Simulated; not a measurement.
# Tb(CH2SiH3)3 (C3H15Si3Tb) (septet): reading failed and doubtful runs

Aim: try 4 inputs for Tb(CH2SiH3)3 (C3H15Si3Tb) (septet) as typed, read how each ends, and find what has to change.

Program: an electronic-structure code, Gaussian basis. Level of theory: the settings change from run to run. These are calculated values, not measurements.

3 further runs of the same task are left out: 1 that didn't finish, 2 set aside as unsound or not needed. Runs told in other sessions of the task aren't counted.

## Step 1: The molecule

An earlier r2SCAN-D4/def2-SVP relaxation fixed the geometry. Tb takes a core potential in def2 sets; no spin-orbit term is included.

22 atoms, charge 0, spin multiplicity 7.

Atoms are counted from 1 here; the program's logs count them from 0.

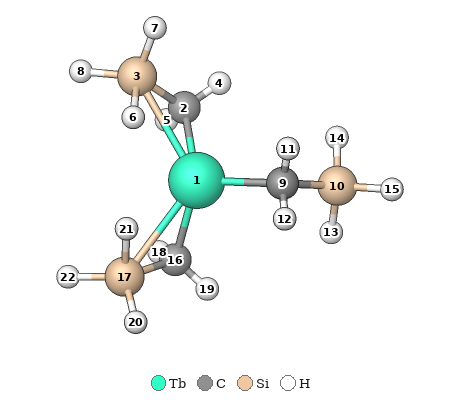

The geometry (terbium teal, carbon grey, silicon light orange, hydrogen white); atoms are numbered from 1 in the order of the file.

## Step 2: Input 1

The input, in.yaml:

```yaml
crystal:
  periodic: [false, false, false]
  atoms:
    - {symbol: Tb, position_ang: [0.010688, -0.031518, -0.348759]}
    - {symbol: C, position_ang: [2.006822, 0.070776, 0.530214]}
    - {symbol: Si, position_ang: [2.749820, 0.048484, -0.987238]}
    - {symbol: H, position_ang: [2.213777, 0.905269, 1.070687]}
    - {symbol: H, position_ang: [2.205478, -0.753849, 1.090750]}
    - {symbol: H, position_ang: [1.631576, -0.067439, -1.886178]}
    - {symbol: H, position_ang: [3.344343, 1.212280, -1.410927]}
    - {symbol: H, position_ang: [3.510737, -1.038907, -1.343988]}
    - {symbol: C, position_ang: [-1.113795, 1.765816, 0.020358]}
    - {symbol: Si, position_ang: [-1.331973, 2.236244, 1.652547]}
    - {symbol: H, position_ang: [-0.661485, 2.528139, -0.488980]}
    - {symbol: H, position_ang: [-2.031286, 1.624435, -0.408380]}
    - {symbol: H, position_ang: [-1.942625, 1.224073, 2.368244]}
    - {symbol: H, position_ang: [-0.112605, 2.474053, 2.255682]}
    - {symbol: H, position_ang: [-2.096462, 3.371277, 1.852860]}
    - {symbol: C, position_ang: [-1.042504, -1.787834, 0.409340]}
    - {symbol: Si, position_ang: [-1.256249, -2.410864, -1.145961]}
    - {symbol: H, position_ang: [-0.443484, -2.360981, 0.997385]}
    - {symbol: H, position_ang: [-1.913634, -1.599108, 0.895780]}
    - {symbol: H, position_ang: [-2.533045, -2.415500, -1.655404]}
    - {symbol: H, position_ang: [-0.599036, -1.429984, -1.972057]}
    - {symbol: H, position_ang: [-0.595075, -3.564882, -1.495976]}
basis:
  gaussian: {orbitals: def2-TZVP, final_grid: {core_spheres: 8, valence_spheres: 7, degree: 23}}
magnetization: {spin_polarized: true, initial_magnetization: 6}
hamiltonian: {xc: {name: wB97X}}
scf: {lower_state_search: full}
output: {forces: true}
```

Run with:

```bash
$ dft run in.yaml --threads 4 --pin off --events-out ev --progress --plain --max-ram 6963MiB
```

The log of the run:

```text
Functional definition: wB97X
  name "wB97X"
  cite "Chai & Head-Gordon, J. Chem. Phys. 128, 084106 (2008) doi:10.1063/1.2834918"
  cite "Becke, J. Chem. Phys. 107, 8554 (1997) doi:10.1063/1.475007"
  parameter omega = 0.3/bohr
  parameter cx = 0.157706
  parameter cx1 = 0.726479
  parameter cx2 = 1.04760
  parameter cx3 = -5.70635
  parameter cx4 = 13.2794
  parameter css1 = -4.33879
  parameter css2 = 18.2308
  parameter css3 = -31.7430
  parameter css4 = 17.2901
  parameter cos1 = 2.37031
  parameter cos2 = -11.3995
  parameter cos3 = 6.58405
  parameter cos4 = -3.78132
  # The coefficients of nought are those of the uniform gas.
  exchange = spin_sum(e_x_unif_sr(omega)*poly(b97_u_x, 1 - cx, cx1, cx2, cx3, cx4)) + cx*exact_x_sr(omega)
      + exact_x_lr(omega)
  correlation = spin_sum(e_c_pw_same_spin*poly(b97_u_same, 1, css1, css2, css3, css4))
      + integral(e_c_pw_opposite_spin*poly(b97_u_opposite, 1, cos1, cos2, cos3, cos4))
basis functions trapped inside cores are left out: 1
2879 factors; their error is unknown
671 factors; integrals over basis functions are off by at most 9.8e-6 eV
the host lacks memory for fits, so the integrals are decomposed
2759 factors; integrals over basis functions are off by at most 1.1e-3 eV
671 factors; integrals over basis functions are off by at most 9.8e-6 eV
Error: with its mean field the run needs 7.08 GiB of memory, and 6.79 GiB are given
refused for memory
```

Run time: 9.5 s. Hardware: 4 threads of Arm Neoverse V1, shared host; peak memory 1.4 GiB.

**Diagnosis.** The program refused the input before any cycle. It says: «with its mean field the run needs 7.08 GiB of memory, and 6.79 GiB are given» The memory limit is under what the program plans for this job. It asks for 7.08 GiB, and 6.79 GiB are there. What to do: raise the memory limit. Its coordinates are also moved off the relaxed structure.

## Step 3: Input 2

The input, in.yaml:

```yaml
crystal:
  periodic: [false, false, false]
  atoms:
    - {symbol: Tb, position_ang: [0.108279, -0.190636, -0.232242]}
    - {symbol: C, position_ang: [1.990995, 0.068062, 0.607291]}
    - {symbol: Si, position_ang: [2.719822, 0.351535, -0.985524]}
    - {symbol: H, position_ang: [2.488834, 1.120312, 1.033200]}
    - {symbol: H, position_ang: [2.304853, -0.850920, 1.280120]}
    - {symbol: H, position_ang: [1.750067, -0.330964, -2.205670]}
    - {symbol: H, position_ang: [3.657012, 1.325626, -1.584662]}
    - {symbol: H, position_ang: [3.704559, -0.889621, -1.620165]}
    - {symbol: C, position_ang: [-1.016858, 1.908418, -0.019689]}
    - {symbol: Si, position_ang: [-1.225452, 2.349136, 1.711873]}
    - {symbol: H, position_ang: [-0.459313, 2.617868, -0.325268]}
    - {symbol: H, position_ang: [-2.202661, 1.918368, -0.423859]}
    - {symbol: H, position_ang: [-2.206366, 0.994515, 2.457885]}
    - {symbol: H, position_ang: [0.055153, 2.813208, 2.583086]}
    - {symbol: H, position_ang: [-2.207297, 3.877692, 2.013660]}
    - {symbol: C, position_ang: [-1.359353, -1.832224, 0.277784]}
    - {symbol: Si, position_ang: [-1.250521, -2.543724, -1.433227]}
    - {symbol: H, position_ang: [-0.427757, -2.560131, 1.122908]}
    - {symbol: H, position_ang: [-2.078268, -2.019524, 0.695304]}
    - {symbol: H, position_ang: [-2.576692, -2.576951, -1.942729]}
    - {symbol: H, position_ang: [-0.812616, -1.673667, -2.080452]}
    - {symbol: H, position_ang: [-0.319101, -3.767153, -1.496071]}
basis:
  gaussian: {orbitals: def2-mTZVP, final_grid: {core_spheres: 20, valence_spheres: 16, degree: 47}, nuclear_model: gaussian}
total_charge: 1
magnetization: {spin_polarized: false, initial_magnetization: 1}
hamiltonian: {xc: {name: wB97}}
```

The command is unchanged.

The log of the run:

```text
Functional definition: wB97
  name "wB97"
  cite "Chai & Head-Gordon, J. Chem. Phys. 128, 084106 (2008) doi:10.1063/1.2834918"
  cite "Becke, J. Chem. Phys. 107, 8554 (1997) doi:10.1063/1.475007"
  parameter omega = 0.4/bohr
  parameter cx1 = 1.13116
  parameter cx2 = -2.74915
  parameter cx3 = 12.0900
  parameter cx4 = -5.71642
  parameter css1 = -2.55352
  parameter css2 = 11.8926
  parameter css3 = -26.9452
  parameter css4 = 17.0927
  parameter cos1 = 3.99051
  parameter cos2 = -17.0066
  parameter cos3 = 1.07292
  parameter cos4 = 8.88211
  # The coefficients of nought are those of the uniform gas.
  exchange = spin_sum(e_x_unif_sr(omega)*poly(b97_u_x, 1, cx1, cx2, cx3, cx4)) + exact_x_lr(omega)
  correlation = spin_sum(e_c_pw_same_spin*poly(b97_u_same, 1, css1, css2, css3, css4))
      + integral(e_c_pw_opposite_spin*poly(b97_u_opposite, 1, cos1, cos2, cos3, cos4))
basis functions trapped inside cores are left out: 1
2571 factors; their error is unknown
812 factors; integrals over basis functions are off by at most 1.4e-5 eV
mean field evaluation 1: about -49131.0038 eV, gradient 5.2e2 eV
mean field evaluation 2: about -45629.3962 eV, gradient 1.3e3 eV
mean field evaluation 4: about -48120.5834 eV, gradient 7.8e2 eV
mean field evaluation 8: about -49360.7069 eV, gradient 6.7e1 eV
mean field evaluation 16: about -49378.4127 eV, gradient 3.2e0 eV
mean field evaluation 32: about -49378.5337 eV, gradient 3.9e-3 eV
mean field evaluation 64: about -49378.5313 eV, gradient 2.6e-1 eV
mean field evaluation 96: about -49327.1583 eV, gradient 1.1e2 eV
mean field evaluation 128: about -49376.0956 eV, gradient 9.8e0 eV
mean field evaluation 160: about -49378.5283 eV, gradient 6.8e-2 eV
Error: SIGTERM received: run cancelled behind 188 evaluations of the mean field
```

It took 16 min on 4 threads of Arm Neoverse V1, shared host.

What is wrong: The run was stopped at its time limit, after 188 evaluations of the mean field. What it printed up to there is unfinished. The size of the job: 22 atoms, 237 basis functions. Remedy: allow more time or more cores. The input also asks for charge 1 and multiplicity 2, not those of the species named; set them back first. Its coordinates are also moved off the relaxed structure.

## Step 4: Input 3

The input, in.yaml:

```yaml
crystal:
  periodic: [false, false, false]
  atoms:
    - {symbol: Tb, position_ang: [-0.001086, -0.096174, -0.452603]}
    - {symbol: C, position_ang: [2.224388, 0.099768, 0.628567]}
    - {symbol: Si, position_ang: [3.058157, 0.185673, -1.177789]}
    - {symbol: H, position_ang: [2.263486, 0.901974, 1.161269]}
    - {symbol: H, position_ang: [2.367232, -0.806415, 1.067773]}
    - {symbol: H, position_ang: [1.552036, -0.060202, -2.081884]}
    - {symbol: H, position_ang: [3.569684, 1.326245, -1.580531]}
    - {symbol: H, position_ang: [3.796292, -1.087539, -1.371020]}
    - {symbol: C, position_ang: [-1.208990, 1.866358, 0.179635]}
    - {symbol: Si, position_ang: [-1.421052, 2.378390, 1.772483]}
    - {symbol: H, position_ang: [-0.812324, 2.707763, -0.410352]}
    - {symbol: H, position_ang: [-2.183410, 1.866486, -0.523469]}
    - {symbol: H, position_ang: [-2.050371, 1.190869, 2.503655]}
    - {symbol: H, position_ang: [-0.285047, 2.719735, 2.496188]}
    - {symbol: H, position_ang: [-2.246061, 3.690047, 1.881029]}
    - {symbol: C, position_ang: [-1.197272, -2.027239, 0.596197]}
    - {symbol: Si, position_ang: [-1.365220, -2.733985, -1.311454]}
    - {symbol: H, position_ang: [-0.420686, -2.513184, 1.079982]}
    - {symbol: H, position_ang: [-2.128648, -1.787482, 0.948788]}
    - {symbol: H, position_ang: [-2.743153, -2.522882, -1.728147]}
    - {symbol: H, position_ang: [-0.722300, -1.537106, -2.073232]}
    - {symbol: H, position_ang: [-0.608282, -3.850814, -1.657822]}
basis:
  gaussian: {orbitals: def2-TZVP, fitting: {mean_field: cc-pVTZ-jkfit}}
magnetization: {spin_polarized: true, initial_magnetization: 9}
hamiltonian: {xc: {name: HSE06}, dispersion: d3bj}
```

The command is unchanged.

The log of the run:

```text
Error: a molecule whose nuclei and cores have a total charge of 112 cannot have a net charge of 0 together with 9 unpaired electrons
```

It took 0.05 s on 4 threads of Arm Neoverse V1, shared host.

**Diagnosis.** The program refused the input. The number of unpaired electrons doesn't fit the electron count. Its coordinates are also moved off the relaxed structure (shortest distance 0.96 Å, against 1.10 Å), and have to be restored too. Fix: make charge and initial_magnetization agree: an even electron count takes an even number of unpaired electrons.

## Step 5: Input 4

The input, in.yaml:

```yaml
crystal:
  periodic: [false, false, false]
  atoms:
    - {symbol: Tb, position_ang: [0.011617, -0.034259, -0.379086]}
    - {symbol: C, position_ang: [2.181329, 0.076930, 0.576320]}
    - {symbol: Si, position_ang: [2.988934, 0.052700, -1.073085]}
    - {symbol: H, position_ang: [2.406279, 0.983988, 1.163791]}
    - {symbol: H, position_ang: [2.397259, -0.819401, 1.185598]}
    - {symbol: H, position_ang: [1.773452, -0.073303, -2.050193]}
    - {symbol: H, position_ang: [3.635156, 1.317696, -1.533616]}
    - {symbol: H, position_ang: [3.816019, -1.129247, -1.460856]}
    - {symbol: C, position_ang: [-1.210646, 1.919366, 0.022128]}
    - {symbol: Si, position_ang: [-1.447797, 2.430700, 1.796247]}
    - {symbol: H, position_ang: [-0.719006, 2.747977, -0.531500]}
    - {symbol: H, position_ang: [-2.207920, 1.765691, -0.443892]}
    - {symbol: H, position_ang: [-2.111549, 1.330514, 2.574179]}
    - {symbol: H, position_ang: [-0.122397, 2.689189, 2.451828]}
    - {symbol: H, position_ang: [-2.278763, 3.664432, 2.013978]}
    - {symbol: C, position_ang: [-1.133157, -1.943298, 0.444934]}
    - {symbol: Si, position_ang: [-1.365488, -2.620504, -1.245610]}
    - {symbol: H, position_ang: [-0.482048, -2.566283, 1.084114]}
    - {symbol: H, position_ang: [-2.080037, -1.738161, 0.973674]}
    - {symbol: H, position_ang: [-2.753309, -2.625544, -1.799352]}
    - {symbol: H, position_ang: [-0.651126, -1.554330, -2.143540]}
    - {symbol: H, position_ang: [-0.646821, -3.874872, -1.626061]}
basis:
  gaussian: {orbitals: LANL2DZ}
magnetization: {spin_polarized: true, initial_magnetization: 6}
hamiltonian: {xc: {name: PBE0}, dispersion: d3bjatm}
scf: {omitted_lower_state_checks: [starts]}
```

Launched as before.

The log of the run:

```text
Error: <dir> can't be read: No such file or directory (os error 2)
```

It took 0.05 s on 4 threads of Arm Neoverse V1, shared host.

What is wrong: The program refused the input before any cycle. Its message: «<dir> can't be read: No such file or directory (os error 2)» The program finds no basis under the name given. The cure: choose a basis that the program's library holds for every element.

## Step 6: Summary

```
input            level    ended                                                            cause    time
    1  wB97X/def2-TZVP  refused    the memory limit is under what the program plans for this job   9.5 s
    2  wB97/def2-mTZVP  timeout                                                   the time limit  16 min
    3  HSE06/def2-TZVP  refused  the number of unpaired electrons doesn't fit the electron count  0.05 s
    4     PBE0/LANL2DZ  refused                  the program finds no basis under the name given  0.05 s
```

3 refused, 1 timeout.
